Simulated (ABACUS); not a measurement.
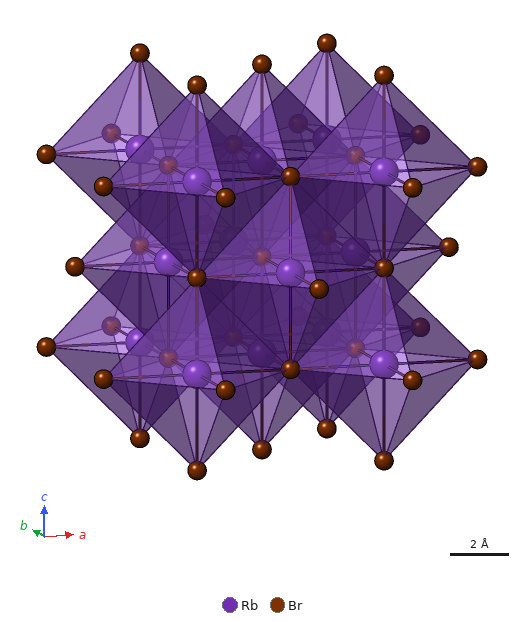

**Figure 1.** The input geometry (polyhedral view of the cell 4 times as large as that of the calculation, set on its symmetry axes, seen slightly off an axis; polyhedra are completed across the faces of the cell). An atom can appear more than once, as a periodic image.

## Run report: RbBr, band-structure run (part 1 of 2)

RbBr (2 atoms in the cell), computed with Kohn-Sham DFT of a periodic cell, r2SCAN, SG15 ONCV 1.2 PBE, no spin polarisation (ABACUS 3.10.1).

The structure derives from an entry of the Crystallography Open Database.

**The input**
```
INPUT_PARAMETERS
suffix              RbBr
calculation         scf
basis_type          pw
pseudo_dir          ./
symmetry            1
dft_functional      MGGA_X_R2SCAN+MGGA_C_R2SCAN
ecutwfc             69
pseudo_rcut         7
nspin               1
nbands              18
ks_solver           dav
smearing_method     fd
smearing_sigma      0.00367493
scf_thr             1e-08
scf_nmax            100
mixing_type         broyden
mixing_beta         0.7
cal_force           1
cal_stress          1
mixing_tau          1
out_chg             1
kpar                4
```

**File STRU**
```
ATOMIC_SPECIES
Rb 85.4678 Rb_ONCV_PBE-1.2.upf
Br 79.9040 Br_ONCV_PBE-1.2.upf

LATTICE_CONSTANT
1.8897261246

LATTICE_VECTORS
0.0000000000 3.4270000000 3.4270000000
3.4270000000 0.0000000000 3.4270000000
3.4270000000 3.4270000000 0.0000000000

ATOMIC_POSITIONS
Cartesian

Rb
0.0
1
0.0000000000 0.0000000000 0.0000000000 1 1 1

Br
0.0
1
3.4270000000 3.4270000000 3.4270000000 1 1 1
```

**File KPT**
```
K_POINTS
0
Gamma
4 4 4 0 0 0
```

Command:
```bash
OMP_NUM_THREADS=1 mpirun -np 4 abacus > log
```

**What the program printed**
```
ABACUS v3.10.1

               Atomic-orbital Based Ab-initio Computation at UStc

 ------------------------------------------------------------------------------------

 READING GENERAL INFORMATION
                           global_out_dir = OUT.RbBr/
                           global_in_card = INPUT
                               pseudo_dir = ./
                              orbital_dir =
                                    DSIZE = 4
                                    GSIZE = 1

 READING UNITCELL INFORMATION
                                    ntype = 2
                  lattice constant (Bohr) = 1.88973
              lattice constant (Angstrom) = 1

 READING ATOM TYPE 1
                               atom label = Rb
                      L=0, number of zeta = 1
                      L=1, number of zeta = 1
                      L=2, number of zeta = 1
             number of atom for this type = 1

 READING ATOM TYPE 2
                               atom label = Br
                      L=0, number of zeta = 1
                      L=1, number of zeta = 1
                      L=2, number of zeta = 1
             number of atom for this type = 1

                        TOTAL ATOM NUMBER = 2
CARTESIAN COORDINATES ( UNIT =       1.889726124600 Bohr ).
    atom                   x                   y                   z     mag                  vx                  vy                  vz
tauc_Rb1            0.0000000000        0.0000000000        0.0000000000  0.0000        0.0000000000        0.0000000000        0.0000000000
tauc_Br1            3.4270000000        3.4270000000        3.4270000000  0.0000        0.0000000000        0.0000000000        0.0000000000

                          Volume (Bohr^3) = 543.211
                             Volume (A^3) = 80.4955

 Lattice vectors: (Cartesian coordinate: in unit of a_0)
                   +0              +3.427              +3.427
               +3.427                  +0              +3.427
               +3.427              +3.427                  +0
 Reciprocal vectors: (Cartesian coordinate: in unit of 2 pi/a_0)
              -0.1459             +0.1459             +0.1459
              +0.1459             -0.1459             +0.1459
              +0.1459             +0.1459             -0.1459
 The esolver type has been set to : ksdft_pw

                PAO radial cut off (Bohr) = 7

 Read in pseudopotential file is Rb_ONCV_PBE-1.2.upf
                     pseudopotential type = NC
          exchange-correlation functional = PBE
                 nonlocal core correction = 0
                        valence electrons = 9
                                     lmax = 2
                           number of zeta = 0
                     number of projectors = 6
                           L of projector = 0
                           L of projector = 0
                           L of projector = 1
                           L of projector = 1
                           L of projector = 2
                           L of projector = 2
 XC functional updated to : MGGA_X_R2SCAN+MGGA_C_R2SCAN
          exchange-correlation functional = MGGA_X_R2SCAN+MGGA_C_R2SCAN
                PAO radial cut off (Bohr) = 7

 Read in pseudopotential file is Br_ONCV_PBE-1.2.upf
                     pseudopotential type = NC
          exchange-correlation functional = PBE
                 nonlocal core correction = 0
                        valence electrons = 7
                                     lmax = 2
                           number of zeta = 0
                     number of projectors = 6
                           L of projector = 0
                           L of projector = 0
                           L of projector = 1
                           L of projector = 1
                           L of projector = 2
                           L of projector = 2
 XC functional updated to : MGGA_X_R2SCAN+MGGA_C_R2SCAN
          exchange-correlation functional = MGGA_X_R2SCAN+MGGA_C_R2SCAN
     initial pseudo atomic orbital number = 0

 SETUP THE ELECTRONS NUMBER
            electron number of element Rb = 9
      total electron number of element Rb = 9
            electron number of element Br = 7
      total electron number of element Br = 7
            AUTOSET number of electrons:  = 16
                           occupied bands = 8
                                   NBANDS = 18
                                   NLOCAL = 18

%%%%%%%%%%%%%%%%%%%%%%%%%%%%%%%%%%%%%%%%%%%%%%%%%%%%%%%%%%%%%%%%%%%%%%%%%%%%%%%%%%%%%%%%%%%%%%%%%%%%%%%%%%
 Warning: the number of valence electrons in pseudopotential > 1 for Rb: [Kr] 5s1
 Pseudopotentials with additional electrons can yield (more) accurate outcomes, but may be less efficient.
 If you're confident that your chosen pseudopotential is appropriate, you can safely ignore this warning.
%%%%%%%%%%%%%%%%%%%%%%%%%%%%%%%%%%%%%%%%%%%%%%%%%%%%%%%%%%%%%%%%%%%%%%%%%%%%%%%%%%%%%%%%%%%%%%%%%%%%%%%%%%

 SETUP THE PLANE WAVE BASIS
 energy cutoff for charge/potential (unit:Ry) = 276
            fft grid for charge/potential = [ 50, 50, 50 ]
                        fft grid division = [ 1, 1, 1 ]
        big fft grid for charge/potential = [ 50, 50, 50 ]
                                     nbxx = 125000
                                     nrxx = 125000

 SETUP PLANE WAVES FOR CHARGE/POTENTIAL
                    number of plane waves = 42087
                         number of sticks = 1597

 PARALLEL PW FOR CHARGE/POTENTIAL
     PROC   COLUMNS(POT)             PW
        1           1597          42087
 --------------- sum -------------------
        1           1597          42087
                            number of |g| = 394
                                  max |g| = 24.9482
                                  min |g| = 0

----------- Double Check Mixing Parameters Begin ------------
mixing_type: broyden
mixing_beta: 0.7
mixing_gg0: 1
mixing_gg0_min: 0.1
mixing_ndim: 8
----------- Double Check Mixing Parameters End ------------

 LATTICE VECTORS: (CARTESIAN COORDINATE: IN UNIT OF A0)
                   +0              +3.427              +3.427
               +3.427                  +0              +3.427
               +3.427              +3.427                  +0
                       right hand lattice = 1
                                   NORM_A = 4.84651
                                   NORM_B = 4.84651
                                   NORM_C = 4.84651
                           ALPHA (DEGREE) = 60
                           BETA  (DEGREE) = 60
                           GAMMA (DEGREE) = 60

 The lattice vectors have been changed (STRU_SIMPLE.cif)

(for optimal symmetric configuration:)
                             BRAVAIS TYPE = 3
                     BRAVAIS LATTICE NAME = 03. Cubic F (face-centered)
                                    ibrav = 3
                                    IBRAV = 3
                                  BRAVAIS = FACE CENTERED CUBIC
                       LATTICE CONSTANT A = 6.854
Original cell was already a primitive cell.
                        ROTATION MATRICES = 48
              PURE POINT GROUP OPERATIONS = 48
                   SPACE GROUP OPERATIONS = 48
                              POINT GROUP = O_h
               POINT GROUP IN SPACE GROUP = O_h

 SETUP K-POINTS
                                    nspin = 1
                   Input type of k points = Monkhorst-Pack(Gamma)
                                   nkstot = 64
                       right hand lattice = 1
(for reciprocal lattice: )
                             BRAVAIS TYPE = 2
                     BRAVAIS LATTICE NAME = 02. Cubic I (body-centered)
                                    ibrav = 2
                       right hand lattice = 1
(for k-lattice: )
                             BRAVAIS TYPE = 2
                     BRAVAIS LATTICE NAME = 02. Cubic I (body-centered)
                                    ibrav = 2
                       right hand lattice = 1
                        ROTATION MATRICES = 48
                               nkstot_ibz = 8
K-POINTS REDUCTION ACCORDING TO SYMMETRY
     IBZ    DIRECT_X    DIRECT_Y    DIRECT_Z  WEIGHT  ibz2bz
       1  0.00000000  0.00000000  0.00000000  0.0156       0
       2  0.25000000  0.25000000  0.25000000  0.1250       1
       3  0.50000000  0.50000000  0.50000000  0.0625       2
       4  0.25000000  0.25000000  0.00000000  0.0938       5
       5  0.50000000  0.50000000  0.25000000  0.3750       6
       6  0.50000000  0.25000000  0.25000000  0.1875       7
       7  0.50000000  0.50000000  0.00000000  0.0469      10
       8  0.50000000  0.25000000 -0.25000000  0.0938      27

                               nkstot now = 8
[... K-POINTS DIRECT COORDINATES: 8 rows ...]

           k-point number in this process = 2
       minimum distributed K point number = 2
[... stars of the k points ...]

[... K-POINTS CARTESIAN COORDINATES: 2 rows ...]

[... K-POINTS DIRECT COORDINATES: 2 rows ...]

 SETUP PLANE WAVES FOR WAVE FUNCTIONS
     energy cutoff for wavefunc (unit:Ry) = 69
              fft grid for wave functions = [ 50, 50, 50 ]
                    number of plane waves = 5769
                         number of sticks = 421

 PARALLEL PW FOR WAVE FUNCTIONS
     PROC   COLUMNS(POT)             PW
        1            421           5769
 --------------- sum -------------------
        1            421           5769

 SETUP NONLOCAL PSEUDOPOTENTIALS IN PLANE WAVE BASIS
 Rb non-local projectors:
 projector 1 L=0
 projector 2 L=0
 projector 3 L=1
 projector 4 L=1
 projector 5 L=2
 projector 6 L=2
 Br non-local projectors:
 projector 1 L=0
 projector 2 L=0
 projector 3 L=1
 projector 4 L=1
 projector 5 L=2
 projector 6 L=2
      TOTAL NUMBER OF NONLOCAL PROJECTORS = 36

 Init Non-Local PseudoPotential table :
 Init Non-Local-Pseudopotential done.

                                     npwx = 5264

 -------------------------------------------
 SELF-CONSISTENT
 -------------------------------------------
                                 init_chg = atomic

 PW ALGORITHM --------------- ION=   1  ELEC=   1--------------------------------

 Notice: Threshold on eigenvalues was too large.
 hsover_error=0.16 > DRHO=0.156783
 Origin diag ethr = 0.01
 New diag ethr = 0.000979891

 Density error is 0.155694923917
                          Error Threshold = 0.000979891142073
```
